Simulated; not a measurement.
# Phonons of AlP, coloured by their Grüneisen parameters

AlP in the cubic space group F4̄3m, a = 5.434 Å. Phonons computed with LDA by linear response on a 4 × 4 × 4 mesh of wavevectors.

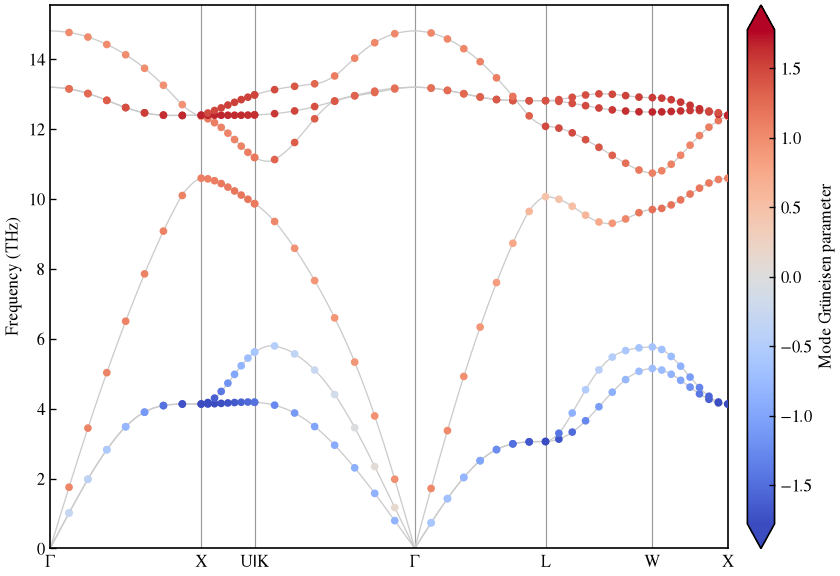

The Grüneisen parameter of a mode, −d ln ω / d ln V, tells how its frequency responds to a change of volume; here it comes from phonons at 98.5 and 101.5 % of the volume. Apart from Γ itself it runs on this path from −1.83 (at X, 4.13 THz) to 1.67 (at X, 12.40 THz). 33 % of the points are negative: these modes stiffen as the crystal expands, and where they dominate, at low temperature, they can make it contract on heating.

Cost of the run (DFPT phonons, LDA, AlP, 2 atoms, k-mesh 8×8×8, cutoff 420 eV, q-mesh 4×4×4): 37 s of wall time on 4 threads of Arm Neoverse V1, shared host.
